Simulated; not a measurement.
**GePN (singlet): PBE, r2SCAN, PBE0, B3LYP, wB97M-V, B2PLYP, RPA-PBE over vertical spin and charge gaps, cc-pVTZ**

Aim: run GePN (singlet) with these functionals over vertical spin and charge gaps, and hold them against the top wave-function level at the same points.

Computed with an electronic-structure code, Gaussian basis. Level: cc-pVTZ, all electrons in the functionals, frozen cores in the correlation of double hybrids and RPA.

The runs, in order: PBE, r2SCAN, PBE0, B3LYP, wB97M-V, B2PLYP, RPA-PBE, at charge 0, singlet; charge 1, doublet.

4 further runs of the same task are left out: 1 for a known fault of the program, 3 set aside as unsound or not needed.

## (1) The geometry

The geometry is a PBE0/def2-TZVP stationary point (not a proven minimum). No spin-orbit coupling is included. The filled d shell of Ge may be among the frozen orbitals whatever the setting's name suggests; the logs give the count.

3 atoms, charge 0, spin multiplicity 1.

Atoms are counted from 1 here; the program's logs count them from 0.

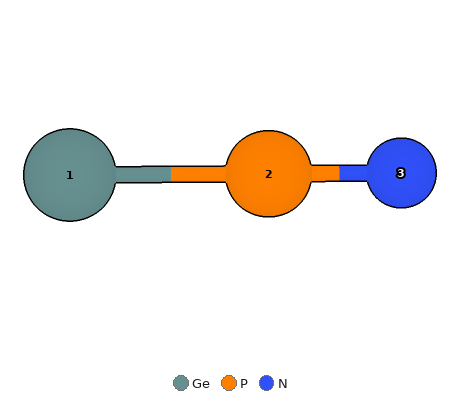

The geometry (germanium teal, phosphorus orange, nitrogen blue); atoms are numbered from 1 in the order of the file.

No dispersion term is added; wB97M-V holds VV10 nonlocal correlation. B3LYP takes the VWN-RPA correlation.

The geometry shown and the zero of energy belong to the point charge 0, singlet. The yardstick, UCCSD(T), and other wave-function levels (R restricted, U unrestricted, valence and pair active spaces) come from earlier runs.

## (2) PBE, charge 0, singlet

in.yaml

```yaml
crystal:
  periodic: [false, false, false]
  atoms:
    - {symbol: Ge, position_ang: [0.000000, 0.000000, 2.006400]}
    - {symbol: P, position_ang: [0.000000, 0.000000, -0.249628]}
    - {symbol: N, position_ang: [0.000000, 0.000000, -1.756772]}
basis:
  gaussian: {orbitals: cc-pVTZ}
magnetization: {spin_polarized: true, initial_magnetization: 0}
hamiltonian: {xc: {name: PBE}}
output: {orbitals: {seedname: orbitals}}
```

Run with:

```sh
dft run in.yaml --threads 1 --pin off --events-out ev --progress --plain --max-ram 2560MiB --backend cpu
```

Log:

```text
Functional definition: PBE
  name "PBE"
  cite "Perdew, Burke & Ernzerhof, Phys. Rev. Lett. 77, 3865 (1996) doi:10.1103/PhysRevLett.77.3865"
  parent pbe
  parameter kappa = 0.804
  parameter beta = 0.06672455060314922
  exchange = pbe_x(kappa = kappa, mu = beta*pi^2/3)
  correlation = pbe_c(beta = beta)
797 factors; their error is unknown
mean field evaluation 1: about -67262.3353 eV, gradient 6.3e1 eV
mean field evaluation 2: about -67007.7385 eV, gradient 1.5e2 eV
mean field evaluation 4: about -67276.6875 eV, gradient 2.6e1 eV
mean field evaluation 8: about -67281.1542 eV, gradient 2.8e0 eV
mean field evaluation 16: about -67281.1893 eV, gradient 4.5e-2 eV
mean field evaluation 32: about -67281.7969 eV, gradient 6.4e-2 eV
mean field evaluation 64: about -67276.7182 eV, gradient 1.5e1 eV
mean field evaluation 96: about -67281.7822 eV, gradient 9.7e-6 eV
mean field evaluation 128: about -67281.2891 eV, gradient 6.6e-1 eV
mean field -67281.78220690 eV, -2472.5598908736 hartree, gradient 6.3e-6 eV, S^2 1.007485; 9 other end points of the search recorded, 0 dependent functions left out
reference -67281.78223465 eV, -2472.5598918934 hartree; 27, 27 occupied and 80, 80 virtual orbitals, 797 factors
Total energy: -67281.78223465 eV, -2472.5598918934 hartree
```

It took 19 s on 1 thread of AMD EPYC 7R13, shared host; peak memory 0.26 GiB.

From the report: ⟨S²⟩ of the determinant 1.007 (pure singlet: 0.00). The determinant is far from a pure spin state, so its energy mixes those of several spin states (harmless only where they are near-degenerate, as at dissociation).

## (3) PBE, charge 1, doublet

Edit in.yaml of step 2 so:

```diff
@@ -8,3 +8,4 @@
   gaussian: {orbitals: cc-pVTZ}
-magnetization: {spin_polarized: true, initial_magnetization: 0}
+total_charge: 1
+magnetization: {spin_polarized: true, initial_magnetization: 1}
 hamiltonian: {xc: {name: PBE}}
```

Run with:

```sh
dft run in.yaml --threads 2 --pin off --events-out ev --progress --plain --max-ram 15360MiB --backend cuda --devices 0, --max-vram 18GiB
```

Log:

```text
Functional definition: PBE
  name "PBE"
  cite "Perdew, Burke & Ernzerhof, Phys. Rev. Lett. 77, 3865 (1996) doi:10.1103/PhysRevLett.77.3865"
  parent pbe
  parameter kappa = 0.804
  parameter beta = 0.06672455060314922
  exchange = pbe_x(kappa = kappa, mu = beta*pi^2/3)
  correlation = pbe_c(beta = beta)
797 factors; their error is unknown
mean field evaluation 1: about -67233.7949 eV, gradient 8.8e1 eV
mean field evaluation 2: about -66903.4459 eV, gradient 1.5e2 eV
mean field evaluation 4: about -67254.3482 eV, gradient 6.4e1 eV
mean field evaluation 8: about -67273.3622 eV, gradient 2.7e-1 eV
mean field evaluation 16: about -67273.3480 eV, gradient 7.5e-4 eV
mean field evaluation 32: about -67270.2772 eV, gradient 1.2e0 eV
mean field evaluation 64: about -67273.3259 eV, gradient 6.9e-1 eV
mean field -67273.34797518 eV, -2472.2499385747 hartree, gradient 3.0e-5 eV, S^2 0.756969; 9 other end points of the search recorded, 0 dependent functions left out
reference -67273.34800497 eV, -2472.2499396695 hartree; 27, 26 occupied and 80, 81 virtual orbitals, 797 factors
Total energy: -67273.34800497 eV, -2472.2499396695 hartree
```

Wall time 3.4 s (1 × H100 (card shared with other runs) with 2 threads of AMD EPYC 7R13, shared host); peak host memory 0.78 GiB.

From the report: ⟨S²⟩ of the determinant 0.757 (pure doublet: 0.75).

From charge 0, singlet: +8.434 eV.

## (4) r2SCAN, charge 0, singlet

in.yaml

```yaml
crystal:
  periodic: [false, false, false]
  atoms:
    - {symbol: Ge, position_ang: [0.000000, 0.000000, 2.006400]}
    - {symbol: P, position_ang: [0.000000, 0.000000, -0.249628]}
    - {symbol: N, position_ang: [0.000000, 0.000000, -1.756772]}
basis:
  gaussian: {orbitals: cc-pVTZ}
magnetization: {spin_polarized: true, initial_magnetization: 0}
hamiltonian: {xc: {name: r2SCAN}}
output: {forces: true}
```

Run with:

```sh
dft run in.yaml --threads 1 --pin off --events-out ev --progress --plain --max-ram 2560MiB --backend cpu
```

Log, cut to the lines that bear on the results:

```text
Functional definition: r2SCAN
  name "r2SCAN"
  cite "Furness, Kaplan, Ning, Perdew & Sun, J. Phys. Chem. Lett. 11, 8208 (2020) doi:10.1021/acs.jpclett.0c02405"
  cite "Furness, Kaplan, Ning, Perdew & Sun, J. Phys. Chem. Lett. 11, 9248 (2020) doi:10.1021/acs.jpclett.0c03077"
  parent r2scan
[...]
797 factors; their error is unknown
[...]
mean field -67294.30682072 eV, -2473.0201619420 hartree, gradient 5.0e-5 eV, S^2 1.024128; 8 other end points of the search recorded, 0 dependent functions left out
[...]
reference -67294.30683119 eV, -2473.0201623268 hartree; 27, 27 occupied and 80, 80 virtual orbitals, 797 factors
Total energy: -67294.30683119 eV, -2473.0201623268 hartree
Atom 0 at     0.000000     0.000000     2.006400 Å, force    -0.000000     0.000000     0.025556 eV/Å
Atom 1 at     0.000000     0.000000    -0.249628 Å, force     0.000000     0.000000     0.904428 eV/Å
Atom 2 at     0.000000     0.000000    -1.756772 Å, force    -0.000000    -0.000000    -0.929984 eV/Å
Dipole moment:    -0.000000     0.000000     0.736431 e Å
```

Wall time 35 s (1 thread of AMD EPYC 7R13, shared host); peak memory 0.29 GiB.

From the report: ⟨S²⟩ of the determinant 1.024 (pure singlet: 0.00). The determinant is far from a pure spin state, so its energy mixes those of several spin states (harmless only where they are near-degenerate, as at dissociation).

## (5) r2SCAN, charge 1, doublet

Edit in.yaml of step 4 so:

```diff
@@ -8,4 +8,4 @@
   gaussian: {orbitals: cc-pVTZ}
-magnetization: {spin_polarized: true, initial_magnetization: 0}
+total_charge: 1
+magnetization: {spin_polarized: true, initial_magnetization: 1}
 hamiltonian: {xc: {name: r2SCAN}}
-output: {forces: true}
```

Run with:

```sh
dft run in.yaml --threads 2 --pin off --events-out ev --progress --plain --max-ram 15360MiB --backend cuda --devices 0, --max-vram 18GiB
```

Log, cut to the lines that bear on the results:

```text
Functional definition: r2SCAN
  name "r2SCAN"
  cite "Furness, Kaplan, Ning, Perdew & Sun, J. Phys. Chem. Lett. 11, 8208 (2020) doi:10.1021/acs.jpclett.0c02405"
  cite "Furness, Kaplan, Ning, Perdew & Sun, J. Phys. Chem. Lett. 11, 9248 (2020) doi:10.1021/acs.jpclett.0c03077"
  parent r2scan
[...]
797 factors; their error is unknown
[...]
mean field -67285.62998638 eV, -2472.7012941615 hartree, gradient 3.9e-5 eV, S^2 0.778004; 4 other end points of the search recorded, 0 dependent functions left out
reference -67285.62999775 eV, -2472.7012945793 hartree; 27, 26 occupied and 80, 81 virtual orbitals, 797 factors
Total energy: -67285.62999775 eV, -2472.7012945793 hartree
```

Wall time 2.8 s (1 × H100 (card shared with other runs) with 2 threads of AMD EPYC 7R13, shared host); peak host memory 0.8 GiB.

From the report: ⟨S²⟩ of the determinant 0.778 (pure doublet: 0.75).

From charge 0, singlet: +8.677 eV.

## (6) PBE0, charge 0, singlet

Edit in.yaml of step 5 so:

```diff
@@ -8,4 +8,4 @@
   gaussian: {orbitals: cc-pVTZ}
-total_charge: 1
-magnetization: {spin_polarized: true, initial_magnetization: 1}
-hamiltonian: {xc: {name: r2SCAN}}
+magnetization: {spin_polarized: true, initial_magnetization: 0}
+hamiltonian: {xc: {name: PBE0}}
+output: {forces: true, orbitals: {seedname: orbitals}}
```

Run with:

```sh
dft run in.yaml --threads 1 --pin off --events-out ev --progress --plain --max-ram 2560MiB --backend cpu
```

Log, cut to the lines that bear on the results:

```text
Functional definition: PBE0
  name "PBE0"
  cite "Adamo & Barone, J. Chem. Phys. 110, 6158 (1999) doi:10.1063/1.478522"
  cite "Perdew, Burke & Ernzerhof, Phys. Rev. Lett. 77, 3865 (1996) doi:10.1103/PhysRevLett.77.3865"
  parent pbe
[...]
876 factors; their error is unknown
[...]
mean field -67283.43802950 eV, -2472.6207412319 hartree, gradient 9.1e-6 eV, S^2 1.028130; 5 other end points of the search recorded, 0 dependent functions left out
[...]
reference -67283.43805028 eV, -2472.6207419954 hartree; 27, 27 occupied and 80, 80 virtual orbitals, 876 factors
Total energy: -67283.43805028 eV, -2472.6207419954 hartree
Atom 0 at     0.000000     0.000000     2.006400 Å, force     0.000000    -0.000000     0.053271 eV/Å
Atom 1 at     0.000000     0.000000    -0.249628 Å, force     0.000000    -0.000000     0.308328 eV/Å
Atom 2 at     0.000000     0.000000    -1.756772 Å, force    -0.000000     0.000000    -0.361600 eV/Å
Dipole moment:    -0.000000     0.000000     0.780940 e Å
```

Wall time 18 s (1 thread of AMD EPYC 7R13, shared host); peak memory 0.32 GiB.

From the report: ⟨S²⟩ of the determinant 1.028 (pure singlet: 0.00). The determinant is far from a pure spin state, so its energy mixes those of several spin states (harmless only where they are near-degenerate, as at dissociation).

## (7) PBE0, charge 1, doublet

Edit in.yaml of step 6 so:

```diff
@@ -8,4 +8,5 @@
   gaussian: {orbitals: cc-pVTZ}
-magnetization: {spin_polarized: true, initial_magnetization: 0}
+total_charge: 1
+magnetization: {spin_polarized: true, initial_magnetization: 1}
 hamiltonian: {xc: {name: PBE0}}
-output: {forces: true, orbitals: {seedname: orbitals}}
+output: {orbitals: {seedname: orbitals}}
```

Run with:

```sh
dft run in.yaml --threads 2 --pin off --events-out ev --progress --plain --max-ram 15360MiB --backend cuda --devices 0, --max-vram 18GiB
```

Log:

```text
Functional definition: PBE0
  name "PBE0"
  cite "Adamo & Barone, J. Chem. Phys. 110, 6158 (1999) doi:10.1063/1.478522"
  cite "Perdew, Burke & Ernzerhof, Phys. Rev. Lett. 77, 3865 (1996) doi:10.1103/PhysRevLett.77.3865"
  parent pbe
  parameter a = 0.25
  parameter kappa = 0.804
  parameter beta = 0.06672455060314922
  exchange = (1 - a)*pbe_x(kappa = kappa, mu = beta*pi^2/3) + a*exact_x
  correlation = pbe_c(beta = beta)
876 factors; their error is unknown
mean field evaluation 1: about -67244.4107 eV, gradient 7.6e1 eV
mean field evaluation 2: about -66971.4216 eV, gradient 1.6e2 eV
mean field evaluation 4: about -67271.3570 eV, gradient 2.4e1 eV
mean field evaluation 8: about -67274.6152 eV, gradient 2.5e-1 eV
mean field evaluation 16: about -67274.9125 eV, gradient 3.6e-2 eV
mean field evaluation 32: about -67273.7108 eV, gradient 5.3e0 eV
mean field -67274.91275670 eV, -2472.3074432350 hartree, gradient 1.2e-5 eV, S^2 0.795777; 2 other end points of the search recorded, 0 dependent functions left out
reference -67274.91277915 eV, -2472.3074440599 hartree; 27, 26 occupied and 80, 81 virtual orbitals, 876 factors
Total energy: -67274.91277915 eV, -2472.3074440599 hartree
```

Wall time 2.1 s (1 × H100 (card shared with other runs) with 2 threads of AMD EPYC 7R13, shared host); peak host memory 0.79 GiB.

From the report: ⟨S²⟩ of the determinant 0.796 (pure doublet: 0.75).

From charge 0, singlet: +8.525 eV.

## (8) B3LYP, charge 0, singlet

Edit in.yaml of step 7 so:

```diff
@@ -8,5 +8,3 @@
   gaussian: {orbitals: cc-pVTZ}
-total_charge: 1
-magnetization: {spin_polarized: true, initial_magnetization: 1}
-hamiltonian: {xc: {name: PBE0}}
-output: {orbitals: {seedname: orbitals}}
+magnetization: {spin_polarized: true, initial_magnetization: 0}
+hamiltonian: {xc: {name: B3LYP}}
```

Run with:

```sh
dft run in.yaml --threads 1 --pin off --events-out ev --progress --plain --max-ram 2560MiB --backend cpu
```

Log, cut to the lines that bear on the results:

```text
Functional definition: B3LYP
  name "B3LYP"
  cite "Stephens, Devlin, Chabalowski & Frisch, J. Phys. Chem. 98, 11623 (1994) doi:10.1021/j100096a001"
  cite "Becke, Phys. Rev. A 38, 3098 (1988) doi:10.1103/PhysRevA.38.3098"
  cite "Lee, Yang & Parr, Phys. Rev. B 37, 785 (1988) doi:10.1103/PhysRevB.37.785"
  cite "Vosko, Wilk & Nusair, Can. J. Phys. 58, 1200 (1980) doi:10.1139/p80-159"
[...]
857 factors; their error is unknown
[...]
mean field -67297.63756238 eV, -2473.1425644403 hartree, gradient 2.1e-5 eV, S^2 1.020113; 5 other end points of the search recorded, 0 dependent functions left out
reference -67297.63775353 eV, -2473.1425714651 hartree; 27, 27 occupied and 80, 80 virtual orbitals, 857 factors
Total energy: -67297.63775353 eV, -2473.1425714651 hartree
```

Wall time 16 s (1 thread of AMD EPYC 7R13, shared host); peak memory 0.32 GiB.

From the report: ⟨S²⟩ of the determinant 1.020 (pure singlet: 0.00). The determinant is far from a pure spin state, so its energy mixes those of several spin states (harmless only where they are near-degenerate, as at dissociation).

## (9) B3LYP, charge 1, doublet

Edit in.yaml of step 8 so:

```diff
@@ -8,3 +8,4 @@
   gaussian: {orbitals: cc-pVTZ}
-magnetization: {spin_polarized: true, initial_magnetization: 0}
+total_charge: 1
+magnetization: {spin_polarized: true, initial_magnetization: 1}
 hamiltonian: {xc: {name: B3LYP}}
```

Run with:

```sh
dft run in.yaml --threads 2 --pin off --events-out ev --progress --plain --max-ram 15360MiB --backend cuda --devices 0, --max-vram 18GiB
```

Log, cut to the lines that bear on the results:

```text
Functional definition: B3LYP
  name "B3LYP"
  cite "Stephens, Devlin, Chabalowski & Frisch, J. Phys. Chem. 98, 11623 (1994) doi:10.1021/j100096a001"
  cite "Becke, Phys. Rev. A 38, 3098 (1988) doi:10.1103/PhysRevA.38.3098"
  cite "Lee, Yang & Parr, Phys. Rev. B 37, 785 (1988) doi:10.1103/PhysRevB.37.785"
  cite "Vosko, Wilk & Nusair, Can. J. Phys. 58, 1200 (1980) doi:10.1139/p80-159"
[...]
857 factors; their error is unknown
[...]
mean field -67289.15312929 eV, -2472.8307672752 hartree, gradient 5.0e-5 eV, S^2 0.777306; 3 other end points of the search recorded, 0 dependent functions left out
reference -67289.15331655 eV, -2472.8307741570 hartree; 27, 26 occupied and 80, 81 virtual orbitals, 857 factors
Total energy: -67289.15331655 eV, -2472.8307741570 hartree
```

Run time: 2.2 s. Hardware: 1 × H100 (card shared with other runs) with 2 threads of AMD EPYC 7R13, shared host; peak host memory 0.79 GiB.

From the report: ⟨S²⟩ of the determinant 0.777 (pure doublet: 0.75).

From charge 0, singlet: +8.484 eV.

## (10) wB97M-V, charge 0, singlet

Edit in.yaml of step 9 so:

```diff
@@ -8,4 +8,4 @@
   gaussian: {orbitals: cc-pVTZ}
-total_charge: 1
-magnetization: {spin_polarized: true, initial_magnetization: 1}
-hamiltonian: {xc: {name: B3LYP}}
+magnetization: {spin_polarized: true, initial_magnetization: 0}
+hamiltonian: {xc: {name: wB97M-V}}
+output: {forces: true, orbitals: {seedname: orbitals}}
```

Run with:

```sh
dft run in.yaml --threads 1 --pin off --events-out ev --progress --plain --max-ram 2560MiB --backend cpu
```

Log, cut to the lines that bear on the results:

```text
Functional definition: wB97M-V
  name "wB97M-V"
  cite "Mardirossian & Head-Gordon, J. Chem. Phys. 144, 214110 (2016) doi:10.1063/1.4952647"
  cite "Becke, J. Chem. Phys. 107, 8554 (1997) doi:10.1063/1.475007"
  cite "Vydrov & Van Voorhis, J. Chem. Phys. 133, 244103 (2010) doi:10.1063/1.3521275"
  # Of w^i u^j: cxij and so on, Table III.
[...]
  gx(w, u) = 1 - cx + cx01*u + cx10*w
  gss(w, u) = css00 + css04*u^4 + css10*w + css20*w^2 + css43*w^4*u^3
  gos(w, u) = cos00 + cos10*w + (cos20 + cos21*u)*w^2 + (cos60 + cos61*u)*w^6
[...]
      + integral(e_c_pw_mod_opposite_spin*gos(b97_w_opposite, b97_u_opposite)) + vv10(b, c)
847 factors; their error is unknown
143 factors; integrals over basis functions are off by at most 1.2e-4 eV
[...]
mean field -67291.72309169 eV, -2472.9252116514 hartree, gradient 1.8e-5 eV, S^2 1.029423; 6 other end points of the search recorded, 0 dependent functions left out
[...]
reference -67291.72312286 eV, -2472.9252127969 hartree; 27, 27 occupied and 80, 80 virtual orbitals, 847 factors
Total energy: -67291.72312286 eV, -2472.9252127969 hartree
Atom 0 at     0.000000     0.000000     2.006400 Å, force     0.000000    -0.000000     0.354911 eV/Å
Atom 1 at     0.000000     0.000000    -0.249628 Å, force    -0.000000     0.000000    -0.849660 eV/Å
Atom 2 at     0.000000     0.000000    -1.756772 Å, force     0.000000    -0.000000     0.494749 eV/Å
Dipole moment:    -0.000000     0.000000     0.769502 e Å
```

It took 41 s on 1 thread of AMD EPYC 7R13, shared host; peak memory 0.44 GiB.

From the report: ⟨S²⟩ of the determinant 1.029 (pure singlet: 0.00). The determinant is far from a pure spin state, so its energy mixes those of several spin states (harmless only where they are near-degenerate, as at dissociation).

## (11) wB97M-V, charge 1, doublet

Edit in.yaml of step 10 so:

```diff
@@ -8,4 +8,5 @@
   gaussian: {orbitals: cc-pVTZ}
-magnetization: {spin_polarized: true, initial_magnetization: 0}
+total_charge: 1
+magnetization: {spin_polarized: true, initial_magnetization: 1}
 hamiltonian: {xc: {name: wB97M-V}}
-output: {forces: true, orbitals: {seedname: orbitals}}
+output: {orbitals: {seedname: orbitals}}
```

Run with:

```sh
dft run in.yaml --threads 2 --pin off --events-out ev --progress --plain --max-ram 15360MiB --backend cuda --devices 0, --max-vram 18GiB
```

Log, cut to the lines that bear on the results:

```text
Functional definition: wB97M-V
  name "wB97M-V"
  cite "Mardirossian & Head-Gordon, J. Chem. Phys. 144, 214110 (2016) doi:10.1063/1.4952647"
  cite "Becke, J. Chem. Phys. 107, 8554 (1997) doi:10.1063/1.475007"
  cite "Vydrov & Van Voorhis, J. Chem. Phys. 133, 244103 (2010) doi:10.1063/1.3521275"
  # Of w^i u^j: cxij and so on, Table III.
[...]
  gx(w, u) = 1 - cx + cx01*u + cx10*w
  gss(w, u) = css00 + css04*u^4 + css10*w + css20*w^2 + css43*w^4*u^3
  gos(w, u) = cos00 + cos10*w + (cos20 + cos21*u)*w^2 + (cos60 + cos61*u)*w^6
[...]
      + integral(e_c_pw_mod_opposite_spin*gos(b97_w_opposite, b97_u_opposite)) + vv10(b, c)
847 factors; their error is unknown
143 factors; integrals over basis functions are off by at most 1.2e-4 eV
[...]
mean field -67283.40217283 eV, -2472.6194235234 hartree, gradient 4.2e-5 eV, S^2 0.787766; 2 other end points of the search recorded, 0 dependent functions left out
reference -67283.40220748 eV, -2472.6194247968 hartree; 27, 26 occupied and 80, 81 virtual orbitals, 847 factors
Total energy: -67283.40220748 eV, -2472.6194247968 hartree
```

It took 3.6 s on 1 × H100 (card shared with other runs) with 2 threads of AMD EPYC 7R13, shared host; peak host memory 0.89 GiB.

From the report: ⟨S²⟩ of the determinant 0.788 (pure doublet: 0.75).

From charge 0, singlet: +8.321 eV.

## (12) B2PLYP, charge 0, singlet

in.yaml

```yaml
crystal:
  periodic: [false, false, false]
  atoms:
    - {symbol: Ge, position_ang: [0.000000, 0.000000, 2.006400]}
    - {symbol: P, position_ang: [0.000000, 0.000000, -0.249628]}
    - {symbol: N, position_ang: [0.000000, 0.000000, -1.756772]}
basis:
  gaussian: {orbitals: cc-pVTZ}
magnetization: {spin_polarized: true, initial_magnetization: 0}
hamiltonian: {xc: {name: B2PLYP}}
correlation: {electrons: outside_noble_gas}
```

Run with:

```sh
dft run in.yaml --threads 1 --pin off --events-out ev --progress --plain --max-ram 2560MiB --backend cpu
```

Log, cut to the lines that bear on the results:

```text
Functional definition: B2PLYP
  name "B2PLYP"
  cite "Grimme, J. Chem. Phys. 124, 034108 (2006) doi:10.1063/1.2148954"
  cite "Becke, Phys. Rev. A 38, 3098 (1988) doi:10.1103/PhysRevA.38.3098"
  cite "Lee, Yang & Parr, Phys. Rev. B 37, 785 (1988) doi:10.1103/PhysRevB.37.785"
[...]
671 factors; integrals over basis functions are off by at most 9.7e-4 eV
[...]
mean field -67276.39598166 eV, -2472.3619507469 hartree, gradient 5.7e-6 eV, S^2 1.082049; 10 other end points of the search recorded, 0 dependent functions left out
20 core orbitals not correlated: weight in the atoms' cores, before any rotation towards them, 0.999 or more for the frozen orbitals, at most 0.000 for the correlated occupied ones
reference -67276.39610292 eV, -2472.3619552032 hartree; 7, 7 occupied and 80, 80 virtual orbitals, 671 factors
second order -14.84158281 eV of doubles, -0.00000000 eV of singles
Total energy: -67280.40333028 eV, -2472.5092180924 hartree
```

Run time: 31 s. Hardware: 1 thread of AMD EPYC 7R13, shared host; peak memory 0.37 GiB.

From the report: ⟨S²⟩ of the determinant 1.082 (pure singlet: 0.00). The determinant is far from a pure spin state, so its energy mixes those of several spin states (harmless only where they are near-degenerate, as at dissociation).

(Part 1 of 2 ends here.)
